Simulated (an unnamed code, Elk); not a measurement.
# Polarisability and absorbance of two-dimensional TiTe2 (model structure), part 2 of 2

Aim: how much light one layer of TiTe2 (model structure) absorbs, and at which energies. The cell was made here by substitution or stacking, whether or not such a phase is known. The cell is first relaxed with the unnamed code.

Elk 11.2.3 (patched build); DFT, LDA, all-electron APW+lo, Dirac cores, scalar-relativistic bands, independent-particle optical response without local fields.

So far: The structure; Relaxation.

## Step 3: Ground state

The self-consistent density comes first; it also tells whether there is a gap, which decides the occupations and the need for a Drude term.

This step: DFT, LDA, all-electron APW+lo, Dirac cores, scalar-relativistic bands, ground state (Elk 11.2.3 (patched build)).

The cell differs from the one that the last finished run ended in (c 30.425 → 19.064 Å).

elk.in

```
tasks
  0
  120

xctype
  3

nempty
  11

lorbcnd
  .true.

rgkmax
  7.0

swidth
  0.0018375

maxscl
  100

epsengy
  1e-05

sppath
  './'

avec
  6.845827439600 0.000000000000 0.000000000000
  -3.422913719800 5.928660472618 0.000000000000
  0.000000000000 0.000000000000 36.026573342922

atoms
  2
  'Te.in'
  2
  0.000000000000 0.000000000000 0.591399350300   0.000 0.000 0.000
  0.666666666667 0.333333333333 0.408600649700   0.000 0.000 0.000
  'Ti.in'
  1
  0.333333333333 0.666666666667 0.500000000000   0.000 0.000 0.000

ngridk
  10 10 1

vkloff
  0.2500 0.5000 0.0000
```

The run is started by

```console
$ OMP_NUM_THREADS=2 elk
```

Numbers of over 12 decimals in the logs are rounded to 6 here.

Output:

```text
┌─────────────────────────┐
│ Elk code version 11.2.3 │
└─────────────────────────┘

All units are atomic (Hartree, Bohr, etc.)

┌─────────────────────────────────────────────────┐
│ Ground-state run starting from atomic densities │
└─────────────────────────────────────────────────┘

Lattice vectors :
   6.845827440       0.000000000       0.000000000
  -3.422913720       5.928660473       0.000000000
   0.000000000       0.000000000       36.02657334

Reciprocal lattice vectors :
  0.9178123992      0.5298992358      -0.000000000
   0.000000000       1.059798472       0.000000000
   0.000000000      -0.000000000      0.1744041890

Unit cell volume      :    1462.195637
Brillouin zone volume :   0.1696422881

Muffin-tin inner radius fraction :   0.1000000000E-01

Nuclei treated as point charges

Species : 1 (Te)
 parameters loaded from : Te.in
 name : tellurium
 nuclear charge    :   -52.00000000
 electronic charge :    52.00000000
 atomic mass :    232600.5708
 muffin-tin radius :    2.600000000
 number of radial points in muffin-tin :    597
 inner part over the whole radius :   0.9992174838E-02
 number on inner part of muffin-tin    :    426
 approximate nuclear radius :   0.8944870508E-04
 number of mesh points to nuclear radius :    215
 atomic positions (lattice), magnetic fields (Cartesian) :
  1 :  -0.33333333  0.33333333  0.09139935    0.00000000  0.00000000  0.00000000
  2 :   0.33333333 -0.33333333 -0.09139935    0.00000000  0.00000000  0.00000000

Species : 2 (Ti)
 parameters loaded from : Ti.in
 name : titanium
 nuclear charge    :   -22.00000000
 electronic charge :    22.00000000
 atomic mass :    87256.20317
 muffin-tin radius :    2.400000000
 number of radial points in muffin-tin :    497
 inner part over the whole radius :   0.9985722337E-02
 number on inner part of muffin-tin    :    350
 approximate nuclear radius :   0.6805665174E-04
 number of mesh points to nuclear radius :    163
 atomic positions (lattice), magnetic fields (Cartesian) :
  1 :   0.00000000  0.00000000  0.00000000    0.00000000  0.00000000  0.00000000

Total number of atoms per unit cell :    3
Total muffin-tin volume :    205.1501891
 ratio of muffin-tin to unit cell volume :   0.1403028322

Spin treatment :
 spin-unpolarised

Number of Bravais lattice symmetries :   24
Number of crystal symmetries         :   12
Crystal has inversion symmetry
Real symmetric eigensolver will be used

k-point grid :     10    10     1
k-point offset :   0.2500000000      0.5000000000       0.000000000
k-point set is reduced with full crystal symmetry group
Total number of k-points :       55

Muffin-tin radius times maximum |G+k| :    7.000000000
 using average radius
Maximum |G+k| for APW functions       :    2.763157895
Maximum (1/2)|G+k|²                   :    3.817520776
Maximum |G| for potential and density :    12.00000000
Constant for pseudocharge density :    8
 order of it for each species :   15  15
 order of it for pair densities of each species (exact exchange by exxq0 0: 15) :   10   8
Radial integration step length :    1

G-vector grid sizes :     27    27   140
Number of G-vectors :    42635

Maximum angular momentum used for
 APW functions            :    8
 outer part of muffin-tin :    6
 inner part of muffin-tin :    2

Total nuclear charge    :   -126.0000000
Total core charge       :    82.00000000
Total valence charge    :    44.00000000
Total excess charge     :    0.000000000
Total electronic charge :    126.0000000

Effective Wigner radius, rₛ :    1.404479625

Number of empty states         :     33
Total number of valence states :     56
Total number of core states    :     82

Conduction state local-orbitals added automatically
Third-order local-orbitals added for an l without core states : F
Total number of local-orbitals :    190

Exchange-correlation functional :      3     0     0
 Perdew-Wang/Ceperley-Alder, Phys. Rev. B 45, 13244 (1992)
 gradient requirement :    0
 local density approximation (LDA)

Smearing type :    3
 Fermi-Dirac
Smearing width :   0.1837500000E-02
Effective electronic temperature (K) :    580.2366081

Mixing type :    3
 Broyden mixing, J. Phys. A: Math. Gen. 17, L317 (1984)

Kohn-Sham potential initialised from atomic data

┌──────────────────────────────┐
│ Self-consistent loop started │
└──────────────────────────────┘

┌─────────────────┐
│ Loop number : 1 │
└─────────────────┘

Energies :
 Fermi                       :    -0.119701
 sum of occupied eigenvalues :     -8786.0732756485
 electron kinetic            :      15216.785332599
 core electron kinetic       :      14812.052880334
 Coulomb                     :     -29271.207890186
 Coulomb potential           :     -23479.361964742
 nuclear-nuclear             :      2223.5022596414
 electron-nuclear            :     -39520.104654316
 Hartree                     :      8025.3945044887
 Madelung                    :     -17531.526907815
 xc potential                :     -523.49664350537
 exchange                    :     -369.54803258092
 correlation                 :     -11.803430677342
 electron entropic           :    -0.49936576230837E-03
 total energy                :     -14435.774520211

Density of states at Fermi energy :    43.89602820
 (states/Hartree/unit cell)

Estimated indirect band gap :   0.2162339881E-02
 from k-point 34 to k-point 51
Estimated direct band gap   :   0.7988608723E-02
 at k-point 51

Charges :
 core                        :    82.00000000
 valence                     :    44.00000000
 interstitial                :    5.441141290
 muffin-tins (core leakage)
  species : 1 (Te)
   atom 1                    :    49.95285123     (  0.4195961891E-03)
   atom 2                    :    49.95285123     (  0.4195961891E-03)
  species : 2 (Ti)
   atom 1                    :    20.65315625     ( -0.3536560120E-05)
 total in muffin-tins        :    120.5588587
 total calculated charge     :    125.9980037
 total charge                :    126.0000000
 error                       :   0.1996336255E-02

┌─────────────────┐
│ Loop number : 2 │
└─────────────────┘

Energies :
 Fermi                       :    -0.117324
 sum of occupied eigenvalues :     -8785.9059078858
 electron kinetic            :      15216.237647627
 core electron kinetic       :      14811.695804274
 Coulomb                     :     -29271.238934982
 Coulomb potential           :     -23480.143290909
 nuclear-nuclear             :      2223.5022596414
 electron-nuclear            :     -39519.381002919
 Hartree                     :      8024.6398082955
 Madelung                    :     -17531.167289528
 xc potential                :     -522.00026460348
 exchange                    :     -369.54168531844
 correlation                 :     -11.803069755359
 electron entropic           :    -0.49504301780099E-03
 total energy                :     -14436.346537472

Density of states at Fermi energy :    43.58431460
 (states/Hartree/unit cell)

Estimated indirect band gap :   0.2348810238E-02
 from k-point 34 to k-point 51
Estimated direct band gap   :   0.8321263601E-02
 at k-point 51

Charges :
 core                        :    82.00000000
 valence                     :    44.00000000
 interstitial                :    5.447782879
 muffin-tins (core leakage)
  species : 1 (Te)
   atom 1                    :    49.96380185     (  0.4193630728E-03)
   atom 2                    :    49.96380185     (  0.4193630728E-03)
  species : 2 (Ti)
   atom 1                    :    20.62461343     ( -0.3536560383E-05)
 total in muffin-tins        :    120.5522171
 total calculated charge     :    125.9980071
 total charge                :    126.0000000
 error                       :   0.1992934675E-02

RMS change in Kohn-Sham potential (target) :   0.1303141160     (  0.1000000000E-05)
Absolute change in total energy (target)   :   0.5720172613     (  0.1000000000E-04)

[... 14 loops left out ...]

┌──────────────────┐
│ Loop number : 17 │
└──────────────────┘

Energies :
 Fermi                       :    -0.34997526748241E-01
 sum of occupied eigenvalues :     -8778.2086430190
 electron kinetic            :      15219.853216884
 core electron kinetic       :      14812.858173188
 Coulomb                     :     -29273.130165644
 Coulomb potential           :     -23492.379707021
 nuclear-nuclear             :      2223.5022596414
 electron-nuclear            :     -39510.879560566
 Hartree                     :      8014.2471352798
 Madelung                    :     -17526.940312134
 xc potential                :     -505.68215288245
 exchange                    :     -369.57606349195
 correlation                 :     -11.801638868993
 electron entropic           :    -0.49754791725165E-03
 total energy                :     -14434.655148669

Density of states at Fermi energy :    44.50451778
 (states/Hartree/unit cell)

Estimated indirect band gap :   0.7473743470E-03
 from k-point 45 to k-point 55
Estimated direct band gap   :   0.1137181684E-01
 at k-point 51

Charges :
 core                        :    82.00000000
 valence                     :    44.00000000
 interstitial                :    5.512010127
 muffin-tins (core leakage)
  species : 1 (Te)
   atom 1                    :    50.06077097     (  0.4067591737E-03)
   atom 2                    :    50.06077097     (  0.4067591737E-03)
  species : 2 (Ti)
   atom 1                    :    20.36644793     ( -0.3536577486E-05)
 total in muffin-tins        :    120.4879899
 total calculated charge     :    125.9981158
 total charge                :    126.0000000
 error                       :   0.1884197206E-02

RMS change in Kohn-Sham potential (target) :   0.3846386728E-07 (  0.1000000000E-05)
Absolute change in total energy (target)   :   0.8258215530E-05 (  0.1000000000E-04)

Convergence targets achieved

┌──────────────────┐
│ Loop number : 18 │
└──────────────────┘

Energies :
 Fermi                       :    -0.34997549503226E-01
 sum of occupied eigenvalues :     -8778.2086454982
 electron kinetic            :      15219.853213999
 core electron kinetic       :      14812.858171326
 Coulomb                     :     -29273.130164989
 Coulomb potential           :     -23492.379705090
 nuclear-nuclear             :      2223.5022596414
 electron-nuclear            :     -39510.879561194
 Hartree                     :      8014.2471365640
 Madelung                    :     -17526.940312444
 xc potential                :     -505.68215440778
 exchange                    :     -369.57606350440
 correlation                 :     -11.801638870313
 electron entropic           :    -0.49754793900361E-03
 total energy                :     -14434.655150912

Density of states at Fermi energy :    44.50451951
 (states/Hartree/unit cell)

Estimated indirect band gap :   0.7473743394E-03
 from k-point 45 to k-point 55
Estimated direct band gap   :   0.1137181566E-01
 at k-point 51

Charges :
 core                        :    82.00000000
 valence                     :    44.00000000
 interstitial                :    5.512010080
 muffin-tins (core leakage)
  species : 1 (Te)
   atom 1                    :    50.06077095     (  0.4067591763E-03)
   atom 2                    :    50.06077095     (  0.4067591763E-03)
  species : 2 (Ti)
   atom 1                    :    20.36644803     ( -0.3536577132E-05)
 total in muffin-tins        :    120.4879899
 total calculated charge     :    125.9981158
 total charge                :    126.0000000
 error                       :   0.1884197278E-02

┌──────────────────────────────┐
│ Self-consistent loop stopped │
└──────────────────────────────┘

Warning : core states of species 1 leak from the muffin-tin :   0.4067591763E-03

Wrote STATE.OUT
```

This step gave:

| Item | Value |
| --- | --- |
| total energy | -14435 Ha |
| Fermi energy | -0.9523 eV |
| DOS at the Fermi level | 1.636 states/eV/cell |

There are states at the Fermi level within the smearing, so the occupations stay smeared and the carriers get a Drude term.

## Step 4: Independent particles

The spectrum is a sum over vertical transitions between filled and empty bands at the fixed density, so many empty bands are needed.

This step: DFT, LDA, all-electron APW+lo, Dirac cores, scalar-relativistic bands, independent-particle optical response without local fields (Elk 11.2.3 (patched build)).

elk.in: that of step 3 with these lines changed.

```diff
@@ -1,4 +1,10 @@
 tasks
-  0
-  120
+  121
+
+optcomp
+  1 1
+  3 3
+
+intraband
+  .true.
 
@@ -17,9 +23,7 @@
 swidth
-  0.0018375
+  0.0073499
 
-maxscl
-  100
-
-epsengy
-  1e-05
+wplot
+  400 100 0
+  0.0 1.10248
```

The run is started by

```console
$ OMP_NUM_THREADS=2 elk
```

Output:

```text
┌─────────────────────────────────┐
│ Elk code version 11.2.3 started │
└─────────────────────────────────┘

┌────────────────────┐
│ Current task : 121 │
└────────────────────┘

Info(findsymcrys): atomic basis shift (lattice) :
  0.6666666667      0.3333333333      0.5000000000
See GEOMETRY.OUT for new atomic positions

Info(dielectric):
 dielectric tensor written to EPSILON_ij.OUT
 optical conductivity written to SIGMA_ij.OUT
 plasma frequency written to PLASMA_ij.OUT
 for components
  i = 1, j = 1
  i = 3, j = 3

┌──────────────────┐
│ Elk code stopped │
└──────────────────┘
```

Sum at mesh points, not converged in k. Absorbance of the free sheet, E ∥ x against photon energy; read off at these points:

| photon energy (eV) | absorbance of the free sheet, E ∥ x (%) |
| --- | --- |
| 1.0 | 4.26 |
| 2.0 | 6.95 |
| 3.0 | 9.59 |
| 4.0 | 12.3 |
| 4.3 | 13.4 |
| 5.0 | 10.1 |
| 6.0 | 7.13 |
| 7.0 | 11.8 |
| 7.7 | 14.7 |
| 8.0 | 14.2 |
| 9.0 | 9.98 |
| 10.0 | 7.95 |
| 11.0 | 6.81 |
| 12.0 | 6.12 |
| 13.0 | 4.68 |
| 14.0 | 3.85 |
| 15.0 | 2.67 |

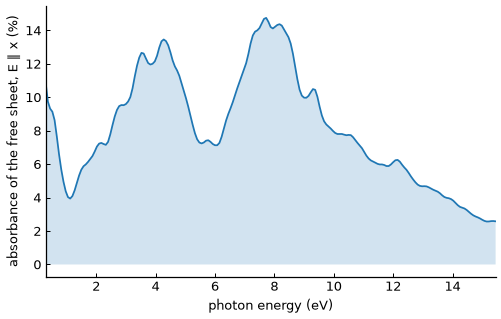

Absorbance of the free sheet, E ∥ x against photon energy.

The Im polarisability per area, E ∥ x has structure finer than the step of the table below, so its rows give means over 1 eV, whole bins alone (the curve runs from 0.3 to 15.4 eV). Peaks (eV: height): 3.5: 6.49, 7.7: 3.56.

Sum at mesh points, not converged in k. Table of Im polarisability per area, E ∥ x by photon energy; means over each step:

```
photon energy (eV)  Im polarisability per area, E ∥ x (Å)
                 1                                   11.4
                 2                                   5.75
                 3                                   5.85
                 4                                   5.74
                 5                                   3.54
                 6                                   2.16
                 7                                   3.04
                 8                                   3.30
                 9                                   2.15
                10                                   1.41
                11                                   1.05
                12                                  0.836
                13                                  0.608
                14                                  0.443
```

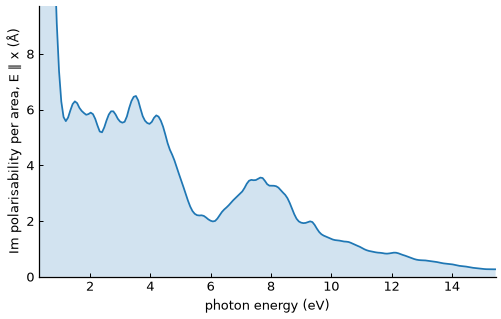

Im polarisability per area, E ∥ x, plotted against photon energy.

## Step 5: Results

What this shows: At this level (LDA, independent particles) the TiTe2 sheet is metallic or nearly so and absorbs 7.2 % of green light at normal incidence. The carriers' damping of 0.2 eV is typed, not computed; it shapes the response at the lowest energies. Spin-orbit coupling is left out although heavy atoms are present. The curves end at 15 eV, about where the summed bands run out. In the base run the cell is 19.1 Å high, and the in-plane polarisability is (ε − 1) times that height over 4π; a run in another cell uses its own height. The sum runs over mesh points 0.20 Å⁻¹ apart with no interpolation, so peaks are partly noise of the mesh, and the Drude plasma energy, a sum over the Fermi surface, isn't converged. Besides steps told in other documents, this task had 3 steps that ran out of time; those not told in a step above aren't shown.

[Machine, clock and banner lines and Python warnings are left out of the logs.]

[Logs are printed without paths, hosts, clocks, repeated set-up lines and the standing remarks that a program may print on its own settings, such as how far it seeks lower states.]

[Hosts, paths, dates, database ids (printed as entryN), source tags and the programs' standing remarks are cut or masked in the printed files.]
